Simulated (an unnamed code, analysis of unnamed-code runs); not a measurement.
**Charge state 0 of Sr_Al in SrAl2S4 (Cccm)**

Wanted: the geometry of Sr_Al at charge 0 in SrAl2S4 (Cccm), and the states that it brings. We take a cell of 56 host atoms with 1 Al taken out and 1 Sr put in.

Main program and level: unnamed code; plane-wave PAW DFT, PBEsol; relaxation and single points of a defect supercell.

**1. The structure**

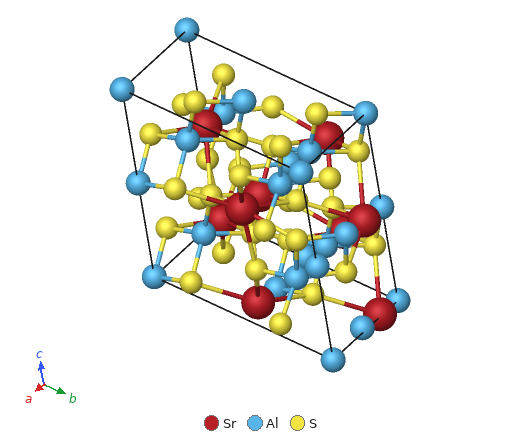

The starting structure, seen slightly off an axis (strontium red, aluminium blue, sulfur yellow). Bonds to atoms that aren't drawn are left out. Some periodic images of atoms are drawn too.

The cell holds 56 atoms: 9 Sr, 15 Al and 32 S. Its edges and angles: a = 14.695 Å, b = 11.978 Å, c = 11.937 Å, α = 75.8°, β = 52.2°, γ = 52.0°. It derives from SrAl2S4 (space group Cccm). Nearest the centre at fractional (0.619, 0.381, 0.620): Sr12 at 0.00 Å, S31 at 2.25 Å, S54 at 2.27 Å, S48 at 2.27 Å, S28 at 2.29 Å, Al14 at 2.95 Å, Al15 at 2.98 Å, S26 at 3.71 Å.

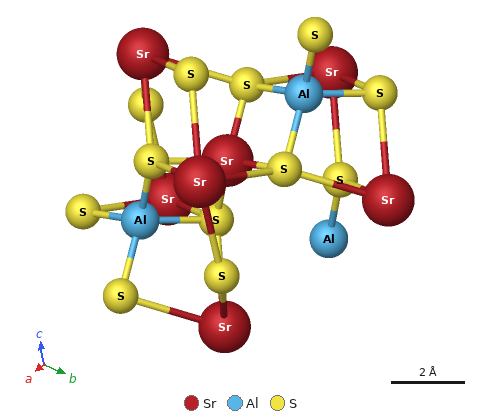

The atoms within 5 Å of the centre.

Known beforehand: the electronic dielectric constant, (5.15, 4.65, 4.64), and the static one, (9.32, 8.46, 7.92), from a response run on this crystal (DFPT, PBEsol) at that run's own cell.

The cell's shortest repeat is 11.8 Å.

The total moment is held at 1 μB.

**2. Relaxation, PBEsol**

Random displacements of about 0.05 Å break the site symmetry at the start, so that the relaxation can reach a distorted minimum if there is one. Forces are taken at the zone centre alone. The electron count is odd, so at least one spin is unpaired; this run locks the moment at 1 μB.

Input file q0_M1.relax_smeared/input.yaml:

```yaml
crystal:
  lattice:
    - [0.0, 10.36681709, 10.41477452]
    - [5.91708563, 0.0, 10.41477452]
    - [5.91708563, 10.36681709, 0.0]
  atoms:
    - { symbol: Sr, position: [0.375, 0.875, 0.125] }
    - { symbol: Sr, position: [0.375, 0.875, 0.625] }
    - { symbol: Sr, position: [0.875, 0.375, 0.125] }
    - { symbol: Sr, position: [0.875, 0.375, 0.625] }
    - { symbol: Sr, position: [0.125, 0.625, 0.375] }
    - { symbol: Sr, position: [0.125, 0.625, 0.875] }
    - { symbol: Sr, position: [0.625, 0.125, 0.375] }
    - { symbol: Sr, position: [0.625, 0.125, 0.875] }
    - { symbol: Al, position: [0.11860939, 0.88139061, 0.11981368] }
    - { symbol: Al, position: [0.11860939, 0.88139061, 0.61981368] }
    - { symbol: Al, position: [0.61860939, 0.38139061, 0.11981368] }
    - { symbol: Sr, position: [0.61860939, 0.38139061, 0.61981368] }
    - { symbol: Al, position: [0.38139061, 0.61860939, 0.38018632] }
    - { symbol: Al, position: [0.38139061, 0.61860939, 0.88018632] }
    - { symbol: Al, position: [0.88139061, 0.11860939, 0.38018632] }
    - { symbol: Al, position: [0.88139061, 0.11860939, 0.88018632] }
    - { symbol: Al, position: [0.36981368, 0.13018632, 0.36860939] }
    - { symbol: Al, position: [0.36981368, 0.13018632, 0.86860939] }
    - { symbol: Al, position: [0.86981368, 0.63018632, 0.36860939] }
    - { symbol: Al, position: [0.86981368, 0.63018632, 0.86860939] }
    - { symbol: Al, position: [0.13018632, 0.36981368, 0.13139061] }
    - { symbol: Al, position: [0.13018632, 0.36981368, 0.63139061] }
    - { symbol: Al, position: [0.63018632, 0.86981368, 0.13139061] }
    - { symbol: Al, position: [0.63018632, 0.86981368, 0.63139061] }
    - { symbol: S, position: [0.32363615, 0.67636385, 0.09106717] }
    - { symbol: S, position: [0.32363615, 0.67636385, 0.59106717] }
    - { symbol: S, position: [0.82363615, 0.17636385, 0.09106717] }
    - { symbol: S, position: [0.82363615, 0.17636385, 0.59106717] }
    - { symbol: S, position: [0.17636385, 0.82363615, 0.40893283] }
    - { symbol: S, position: [0.17636385, 0.82363615, 0.90893283] }
    - { symbol: S, position: [0.67636385, 0.32363615, 0.40893283] }
    - { symbol: S, position: [0.67636385, 0.32363615, 0.90893283] }
    - { symbol: S, position: [0.34106717, 0.15893283, 0.07363615] }
    - { symbol: S, position: [0.34106717, 0.15893283, 0.57363615] }
    - { symbol: S, position: [0.84106717, 0.65893283, 0.07363615] }
    - { symbol: S, position: [0.84106717, 0.65893283, 0.57363615] }
    - { symbol: S, position: [0.15893283, 0.34106717, 0.42636385] }
    - { symbol: S, position: [0.15893283, 0.34106717, 0.92636385] }
    - { symbol: S, position: [0.65893283, 0.84106717, 0.42636385] }
    - { symbol: S, position: [0.65893283, 0.84106717, 0.92636385] }
    - { symbol: S, position: [0.41743096, 0.91743096, 0.33256904] }
    - { symbol: S, position: [0.41743096, 0.91743096, 0.83256904] }
    - { symbol: S, position: [0.91743096, 0.41743096, 0.33256904] }
    - { symbol: S, position: [0.91743096, 0.41743096, 0.83256904] }
    - { symbol: S, position: [0.08256904, 0.08256904, 0.16743096] }
    - { symbol: S, position: [0.08256904, 0.08256904, 0.66743096] }
    - { symbol: S, position: [0.58256904, 0.58256904, 0.16743096] }
    - { symbol: S, position: [0.58256904, 0.58256904, 0.66743096] }
    - { symbol: S, position: [0.08256904, 0.58256904, 0.16743096] }
    - { symbol: S, position: [0.08256904, 0.58256904, 0.66743096] }
    - { symbol: S, position: [0.58256904, 0.08256904, 0.16743096] }
    - { symbol: S, position: [0.58256904, 0.08256904, 0.66743096] }
    - { symbol: S, position: [0.41743096, 0.41743096, 0.33256904] }
    - { symbol: S, position: [0.41743096, 0.41743096, 0.83256904] }
    - { symbol: S, position: [0.91743096, 0.91743096, 0.33256904] }
    - { symbol: S, position: [0.91743096, 0.91743096, 0.83256904] }
  host:
    repeats: [1, 1, 1]
    atoms:
      - { symbol: Sr, position: [0.375, 0.875, 0.125] }
      - { symbol: Sr, position: [0.375, 0.875, 0.625] }
      # ... 54 more atoms of the perfect host
basis:
  ecutwfc: 420
  xc_grid: 2
hamiltonian:
  xc: pbesol
kpoints:
  mp_grid: { grid: [1, 1, 1] }
magnetization:
  spin_polarized: true
  initial_magnetization: 1
  spin_locking: { lock_magnetization: hard }
scf:
  occupations: { method: fermi_dirac, width: 0.01 }
  max_iter: 60
output:
  forces: true
  charged_corrections:
    epsilon: [5.15, 4.65, 4.64]
    static_epsilon: [9.32, 8.46, 7.92]
    defect_position: [0.618609, 0.381391, 0.619814]
relax:
  f_tol: 0.01
  max_steps: 80
  random_displacement: { amplitude: 0.05, seed: 6392 }
checkpoint:
  write: "../q0_M1.relax_smeared.run"
  compress: false
  write_wavefunctions: true
  write_every: 100000
```

Started as:

```bash
dft run input.yaml --threads 4 --pin off --max-ram 7536MiB --backend cpu --events-out ev --progress --plain --runs-dir out
```

Numbers of over 12 decimals in the logs are rounded to 6 here.

Output:

```text
[... repeated set-up lines and file paths are left out, and long positions are rounded to six places ...]
Engine: dft, aarch64-unknown-linux-gnu
Pseudopotentials: kind: paw
Pseudopotential: Sr, paw, valence charge 10, recommended cutoff 420 eV (normal), Sr.paw
Pseudopotential: Al, paw, valence charge 3, recommended cutoff 420 eV (normal), Al.paw
Pseudopotential: S, paw, valence charge 6, recommended cutoff 420 eV (normal), S.paw
Functional definition: PBEsol
  exchange = pbesol_x
  correlation = pbesol_c
Crystal: 56 atoms, lattice volume = 1277.713 Å³
Basis set: ecut = 420 eV, 24919 PW (Γ), exchange–correlation on 200×162×160 points (8 copies of the dense FFT grid, shifted against one another)
Bands: 220, of which v1, the nominal top of the filled ones, is band 164 counted from 1 (163 counted from 0)
Symmetry: 1 space group operations
k-points: 1
Non-local potential: Sr, projectors of the file, l = 0: 3, l = 1: 2, l = 2: 2
Non-local potential: Al, projectors of the file, l = 0: 2, l = 1: 2, l = 2: 1
Non-local potential: S, projectors of the file, l = 0: 2, l = 1: 2, l = 2: 2
PAW form: soft (Blöchl's): semilocal exchange-correlation on the pseudo side does not see the compensation charge
PAW frozen core: Sr, regenerated for the run's functional, and the local potential with it (the file was generated under x = pbe(κ = 0.804, μ = 0.219515), c = pbe(β = 0.066725))
PAW frozen core: Al, regenerated for the run's functional, and the local potential with it (the file was generated under x = pbe(κ = 0.804, μ = 0.219515), c = pbe(β = 0.066725))
PAW frozen core: S, regenerated for the run's functional, and the local potential with it (the file was generated under x = pbe(κ = 0.804, μ = 0.219515), c = pbe(β = 0.066725))
PAW one-centre angular grid: Sr, 110 points (default); XC on 64 Gauss nodes
PAW one-centre angular grid: Al, 110 points (default); XC on 64 Gauss nodes
PAW one-centre angular grid: S, 110 points (default); XC on 64 Gauss nodes
Initial density: superposition of atomic densities (chi_scale 0.1, normalization cell, long waves kept (reshape's long-wave potential 0.20 eV rms))
Starting moments: Σ|m| = 1 μB on 56 of 56 sites
Initial wavefunctions: pseudopotential atomic-orbital guess
Functional: x = pbesol(κ = 0.804, μ = 0.123457), c = pbesol(β = 0.046)
SCF iter   1: F=—  HF=-67709.187327 eV  |F-HF|=—  |Δ(HF+E_count)|=         —  Δρ=2.07e-2 (↑2.05e-2 ↓2.07e-2)  dr2=6.00e1  dr2_m=1.09e-2  M=1.000 μB ∫|m|=1.012 μB  β_m=0.30  ethr=3.10e-3  ⟨swp⟩=10.0  Hψ=2796  notcnv=0  defer=11
preconditioner: auto → Kerker (q_TF=auto, 2.174 Å⁻¹)  [metal: Δε(μ)=0.014 eV  Ē_g=9.092 eV  σ=0.010 eV  W_gap=0.33  n_scr=192 (ndim 8)  ℏωp=16.6 eV  f_vac=0.000  D(μ)=44.63/eV (n_scr^D=340)]
spin=Collinear: Kerker preconditioning applied to the charge; magnetization (m = ρ↑ − ρ↓) channel mixes plain (no charge-response kernel on spin).
SCF iter   2: F=—  HF=-67702.452774 eV  |F-HF|=—  |Δ(HF+E_count)|=    6.73e0  Δρ=1.56e-2 (↑1.55e-2 ↓1.56e-2)  dr2=3.87e1  dr2_m=5.96e-3  M=1.000 μB ∫|m|=1.018 μB  β_m=0.65  ethr=3.10e-3  ⟨swp⟩=3.0  Hψ=522  notcnv=0  defer=104
SCF iter   3: F=—  HF=-67691.187083 eV  |F-HF|=—  |Δ(HF+E_count)|=    1.13e1  Δρ=4.04e-3 (↑3.88e-3 ↓4.04e-3)  dr2=3.56e0  dr2_m=5.20e-3  M=1.000 μB ∫|m|=1.068 μB  β_m=0.82  ethr=3.10e-3  ⟨swp⟩=4.0  Hψ=1194  notcnv=0  defer=104
SCF iter   4: F=—  HF=-67690.665270 eV  |F-HF|=—  |Δ(HF+E_count)|=   5.22e-1  Δρ=3.50e-3 (↑1.42e-3 ↓3.50e-3)  dr2=4.18e-1  dr2_m=3.84e-2  M=1.000 μB ∫|m|=1.123 μB  β_m=0.91  ethr=1.09e-3  ⟨swp⟩=9.0  Hψ=526  notcnv=0  defer=106
SCF iter   5: F=—  HF=-67690.692375 eV  |F-HF|=—  |Δ(HF+E_count)|=   2.71e-2  Δρ=2.40e-3 (↑7.34e-4 ↓2.40e-3)  dr2=2.17e-1  dr2_m=1.44e-2  M=1.000 μB ∫|m|=1.096 μB  β_m=0.85  ethr=1.28e-4  ⟨swp⟩=4.0  Hψ=836  notcnv=0  defer=105
SCF iter   6: F=—  HF=-67690.715502 eV  |F-HF|=—  |Δ(HF+E_count)|=   2.31e-2  Δρ=2.57e-3 (↑5.14e-4 ↓2.57e-3)  dr2=3.12e-1  dr2_m=1.58e-2  M=1.000 μB ∫|m|=1.098 μB  β_m=0.68  ethr=6.64e-5  ⟨swp⟩=5.5  Hψ=727  notcnv=0  defer=106
SCF iter   7: F=—  HF=-67690.702188 eV  |F-HF|=—  |Δ(HF+E_count)|=   1.33e-2  Δρ=1.51e-3 (↑3.06e-4 ↓1.51e-3)  dr2=1.08e-1  dr2_m=5.39e-3  M=1.000 μB ∫|m|=1.098 μB  β_m=0.55  ethr=6.64e-5  ⟨swp⟩=5.0  Hψ=552  notcnv=0  defer=106
SCF iter   8: F=—  HF=-67690.695444 eV  |F-HF|=—  |Δ(HF+E_count)|=   6.74e-3  Δρ=2.91e-4 (↑1.70e-4 ↓2.91e-4)  dr2=5.46e-3  dr2_m=2.23e-4  M=1.000 μB ∫|m|=1.097 μB  β_m=0.64  ethr=3.30e-5  ⟨swp⟩=3.5  Hψ=442  notcnv=0  defer=105
SCF iter   9: F=—  HF=-67690.698227 eV  |F-HF|=—  |Δ(HF+E_count)|=   2.78e-3  Δρ=2.11e-4 (↑8.40e-5 ↓2.11e-4)  dr2=2.43e-3  dr2_m=1.11e-4  M=1.000 μB ∫|m|=1.097 μB  β_m=0.64  ethr=1.67e-6  ⟨swp⟩=5.0  Hψ=584  notcnv=0  defer=106
SCF iter  10: F=—  HF=-67690.700538 eV  |F-HF|=—  |Δ(HF+E_count)|=   2.31e-3  Δρ=8.39e-5 (↑3.66e-5 ↓8.39e-5)  dr2=4.19e-4  dr2_m=1.84e-5  M=1.000 μB ∫|m|=1.096 μB  β_m=0.64  ethr=7.44e-7  ⟨swp⟩=4.0  Hψ=660  notcnv=0  defer=105
SCF iter  11: F=—  HF=-67690.700857 eV  |F-HF|=—  |Δ(HF+E_count)|=   3.19e-4  Δρ=2.23e-5 (↑1.86e-5 ↓2.23e-5)  dr2=3.57e-5  dr2_m=9.53e-7  M=1.000 μB ∫|m|=1.096 μB  β_m=0.71  ethr=1.28e-7  ⟨swp⟩=3.5  Hψ=596  notcnv=0  defer=105
SCF iter  12: F=—  HF=-67690.700928 eV  |F-HF|=—  |Δ(HF+E_count)|=   7.10e-5  Δρ=1.71e-5 (↑5.96e-6 ↓1.71e-5)  dr2=1.13e-5  dr2_m=7.89e-7  M=1.000 μB ∫|m|=1.096 μB  β_m=0.80  ethr=1.09e-8  ⟨swp⟩=2.0  Hψ=541  notcnv=0  defer=104
SCF iter  13: F=—  HF=-67690.700940 eV  |F-HF|=—  |Δ(HF+E_count)|=   1.19e-5  Δρ=3.00e-6 (↑2.02e-6 ↓3.00e-6)  dr2=6.08e-7  dr2_m=1.68e-8  M=1.000 μB ∫|m|=1.095 μB  β_m=0.82  ethr=7.65e-10  ⟨swp⟩=3.0  Hψ=1485  notcnv=0
SCF iter  14: F=-67690.700941 eV  HF=-67690.700941 eV  |F-HF|=1.15e-7  |Δ(HF+E_count)|=   9.51e-7  Δρ=7.74e-7 (↑7.72e-7 ↓7.74e-7)  dr2=6.65e-8  dr2_m=6.91e-10  M=1.000 μB ∫|m|=1.095 μB  ethr=1.86e-10  ⟨swp⟩=3.0  Hψ=954  notcnv=0
SCF 1 converged in 14 iterations: F = -67690.700941 eV  dr2 = 6.65e-8
  greatest PAW one-centre occupation: 0.989 electrons in one spin orbital (limit 2), on the Sr atom at site 11 (counted from 0), in its partial waves of l = 0
relax step   1: F+E_penalty+E_count = -67690.70094142 eV  Δ(F+E_penalty+E_count) = +0.000e0 eV  max|allowed force component| = 4.539e0 eV/Å  Δτ_max = 0.0000 Å  (14 SCF iters, dr2 threshold 2.50e-6 eV, accepted)
[... the SCF cycles and remarks between the steps are left out from here to the last step ...]
relax step   2: F+E_penalty+E_count = -67693.87128892 eV  Δ(F+E_penalty+E_count) = -3.170e0 eV  max|allowed force component| = 2.193e0 eV/Å  Δτ_max = 0.1946 Å  (8 SCF iters, dr2 threshold 1.00e-4 eV, accepted)
relax step   3: F+E_penalty+E_count = -67695.13076728 eV  Δ(F+E_penalty+E_count) = -1.259e0 eV  max|allowed force component| = 8.896e-1 eV/Å  Δτ_max = 0.1948 Å  (8 SCF iters, dr2 threshold 1.00e-4 eV, accepted)
relax step   4: F+E_penalty+E_count = -67695.58276856 eV  Δ(F+E_penalty+E_count) = -4.520e-1 eV  max|allowed force component| = 4.512e-1 eV/Å  Δτ_max = 0.1949 Å  (8 SCF iters, dr2 threshold 1.00e-4 eV, accepted)
relax step   5: F+E_penalty+E_count = -67695.78002261 eV  Δ(F+E_penalty+E_count) = -1.973e-1 eV  max|allowed force component| = 2.093e-1 eV/Å  Δτ_max = 0.1988 Å  (7 SCF iters, dr2 threshold 3.35e-5 eV, accepted)
relax step   6: F+E_penalty+E_count = -67695.78937440 eV  Δ(F+E_penalty+E_count) = -9.352e-3 eV  max|allowed force component| = 4.991e-1 eV/Å  Δτ_max = 0.2000 Å  (7 SCF iters, dr2 threshold 9.43e-6 eV, accepted)
relax step   7: F+E_penalty+E_count = -67695.87459515 eV  Δ(F+E_penalty+E_count) = -8.522e-2 eV  max|allowed force component| = 2.296e-1 eV/Å  Δτ_max = 0.1678 Å  (5 SCF iters, dr2 threshold 5.36e-5 eV, accepted)
relax step   8: F+E_penalty+E_count = -67695.87615036 eV  Δ(F+E_penalty+E_count) = -1.555e-3 eV  max|allowed force component| = 1.697e-1 eV/Å  Δτ_max = 0.0759 Å  (6 SCF iters, dr2 threshold 1.12e-5 eV, accepted)
relax step   9: F+E_penalty+E_count = -67695.88431376 eV  Δ(F+E_penalty+E_count) = -8.163e-3 eV  max|allowed force component| = 2.483e-1 eV/Å  Δτ_max = 0.1060 Å  (7 SCF iters, dr2 threshold 6.09e-6 eV, accepted)
relax step  10: F+E_penalty+E_count = -67695.88888268 eV  Δ(F+E_penalty+E_count) = -4.569e-3 eV  max|allowed force component| = 6.345e-2 eV/Å  Δτ_max = 0.0403 Å  (5 SCF iters, dr2 threshold 3.36e-5 eV, accepted)
relax step  11: F+E_penalty+E_count = -67695.89162987 eV  Δ(F+E_penalty+E_count) = -2.747e-3 eV  max|allowed force component| = 5.887e-2 eV/Å  Δτ_max = 0.0234 Å  (7 SCF iters, dr2 threshold 2.63e-7 eV, accepted)
relax step  12: F+E_penalty+E_count = -67695.89204130 eV  Δ(F+E_penalty+E_count) = -4.114e-4 eV  max|allowed force component| = 9.502e-3 eV/Å  Δτ_max = 0.0089 Å  (6 SCF iters, dr2 threshold 2.26e-7 eV, accepted)
iter 1 solved again at ethr=1.05e-11 eV; its pass at ethr=3.10e-3 eV (dr2=3.43e-8 eV) is discarded
SCF iter   1: F=—  HF=-67695.892041 eV  |F-HF|=—  |Δ(HF+E_count)|=         —  Δρ=7.14e-7 (↑4.69e-7 ↓7.14e-7)  dr2=3.44e-8  dr2_m=6.61e-10  M=1.000 μB ∫|m|=1.091 μB  β_m=0.30  ethr=1.05e-11  ⟨swp⟩=1.0  Hψ=1220  notcnv=0  defer=96
SCF iter   2: F=-67695.892041 eV  HF=-67695.892041 eV  |F-HF|=7.95e-9  |Δ(HF+E_count)|=   1.95e-9  Δρ=3.82e-7 (↑3.45e-7 ↓3.82e-7)  dr2=9.49e-9  dr2_m=9.43e-11  M=1.000 μB ∫|m|=1.091 μB  ethr=1.05e-11  ⟨swp⟩=3.0  Hψ=915  notcnv=0
SCF 13 converged in 2 iterations: F = -67695.892041 eV  dr2 = 9.49e-9
relax step  13: F+E_penalty+E_count = -67695.89204131 eV  Δ(F+E_penalty+E_count) = -1.570e-8 eV  max|allowed force component| = 9.504e-3 eV/Å  Δτ_max = 0.0000 Å  (2 SCF iters, accepted)
NSCF: frozen V_eff on 1 k-points
the band table was solved once a step of the walk had ended and its energy, with any forces and stress, was formed, with the checks that follow a solve (2100 applications of the Hamiltonian). They found nothing against the state; [...]
SCF converged after 2 iterations
Magnetization: 1.0000 μB (164.0000 up, 163.0000 down)
Absolute magnetization: 1.0891 μB (∫|ρ↑−ρ↓|, with the PAW one-centre terms)
Spin contamination: 0.0015 ħ² per cell (⟨S²⟩ above its minimum at these occupations)
Per-site moments (μB) at R_I (Å): [(2.4950399571503787e-6, 1.249285), (0.000182088, 1.244298), (0.000516885, 1.219246), [... 53 left out ...]
Free energy (F): -67695.892041 eV
Harris-Foulkes:  -67695.892041 eV  (|F-HF|=7.95e-9)
Internal energy: -67695.892041 eV  (E = F + TS)
E sigma→0 (E₀):  -67695.892041 eV
Fermi energy:    5.063563 (↑ 6.584705, ↓ 5.030050) eV
--- Per-component energies (eV) ---
  E_band       = -1038.437797
  E_kinetic    = 6016.712962
  E_local      = -10927.864851  (includes V_loc(G=0)·N_el)
  E_nonlocal   = 2897.068220
  E_hartree    = 3143.640033
  E_xc         = -5238.149102
  E_vxc        = -4721.132191  (∫ρ·V_xc dr)
  E_paw        = -49317.613556  (= ΣΔE_a)
  E_vpaw       = -590.501584  (= ΣTr[D̂ρ^β])
  E_aug_tail   = 0.000000  (compensation charges beyond the density's cutoff)
  E_ewald      = -14273.164337
  E_core_change = 3.478590  (= ΣΔE_core)
  E_smearing   = -0.000000  (= −TS)
  E_closure    = 0.000000  (closes the sum)
  Σ components = -67695.892041   (vs F -67695.892041, Δ=0.00e0)
--- Forces (eV/Å), atoms counted from 1 ---
  atom   1  Sr    -0.00085306    -0.00001244     0.00032835
  atom   2  Sr     0.00134779     0.00138340     0.00106550
  [... 1 atom left out ...]
  atom   4  Sr    -0.00002062     0.00150437    -0.00022493
  [... 3 atoms left out ...]
  atom   8  Sr    -0.00004816    -0.00131108    -0.00051317
  [... 3 atoms left out ...]
  atom  12  Sr     0.00279924     0.00264731    -0.00044007
  [... 1 atom left out ...]
  atom  14  Al    -0.00883766    -0.00489754     0.00194371
  atom  15  Al     0.00311429     0.00048524     0.00170487
  [... 10 atoms left out ...]
  atom  26  S     -0.00408664    -0.00242400    -0.00000900
  [... 1 atom left out ...]
  atom  28  S     -0.00397404    -0.00222255    -0.00040936
  [... 2 atoms left out ...]
  atom  31  S      0.00450995     0.00192698    -0.00030114
  [... 16 atoms left out ...]
  atom  48  S     -0.00248168    -0.00037912    -0.00196635
  [... 5 atoms left out ...]
  atom  54  S      0.00135212     0.00067713    -0.00010362
  [... 2 atoms left out ...]
  max |Σ_I F_I| component: 4.21e-5 eV/Å
--- Band table (eV) ---
  k-point 0 ↑: bands = ["-28.9445", "-28.8807", "-28.8764", "-28.8156", [... 212 left out ...] "10.8427", "10.8675", "10.9066", "10.9473"]
  k-point 0 ↓: bands = ["-28.9443", "-28.8805", "-28.8767", "-28.8152", [... 212 left out ...] "10.8552", "10.8786", "10.9200", "10.9550"]
--- Relaxed structure (13 steps of the walk, 13 accepted, 0 SCFs on fresh bases) ---
  F+E_penalty+E_count = -67695.89204131 eV   max|allowed force component| = 9.504e-3 eV/Å
  atoms:
    - { symbol: Sr, position: [0.378642, 0.873943, 0.123456] }
    - { symbol: Sr, position: [0.363755, 0.886397, 0.643727] }
    [... 1 atom left out ...]
    - { symbol: Sr, position: [0.868790, 0.376336, 0.625732] }
    [... 3 atoms left out ...]
    - { symbol: Sr, position: [0.622104, 0.134923, 0.866066] }
    [... 3 atoms left out ...]
    - { symbol: Sr, position: [0.591934, 0.435292, 0.576392] }
    [... 1 atom left out ...]
    - { symbol: Al, position: [0.380702, 0.616359, 0.894163] }
    - { symbol: Al, position: [0.897621, 0.099335, 0.379298] }
    [... 10 atoms left out ...]
    - { symbol: S, position: [0.327611, 0.675038, 0.590185] }
    [... 1 atom left out ...]
    - { symbol: S, position: [0.822919, 0.178723, 0.587381] }
    [... 2 atoms left out ...]
    - { symbol: S, position: [0.728616, 0.265485, 0.337629] }
    [... 16 atoms left out ...]
    - { symbol: S, position: [0.566921, 0.617783, 0.706305] }
    [... 5 atoms left out ...]
    - { symbol: S, position: [0.398895, 0.428060, 0.857841] }
    [... 2 atoms left out ...]
```

Wall time 2.8 min (4 threads of Arm Neoverse V1, shared host); peak memory 2 GiB; 11 min of CPU time.

[end of part 1 of 2]

[Logs are printed without paths, hosts, clocks, repeated set-up lines and the standing remarks that a program may print on its own settings, such as how far it seeks lower states.]

[Hosts, paths, dates, database ids (printed as entryN), source tags and the programs' standing remarks are cut or masked in the printed files.]

[A defect's name tells the site on which it was built; relaxed atoms can leave that site.]

[For some hosts the program warned that the k-mesh of the response run may be too coarse for force constants and the static dielectric constant; such warnings are not shown here.]
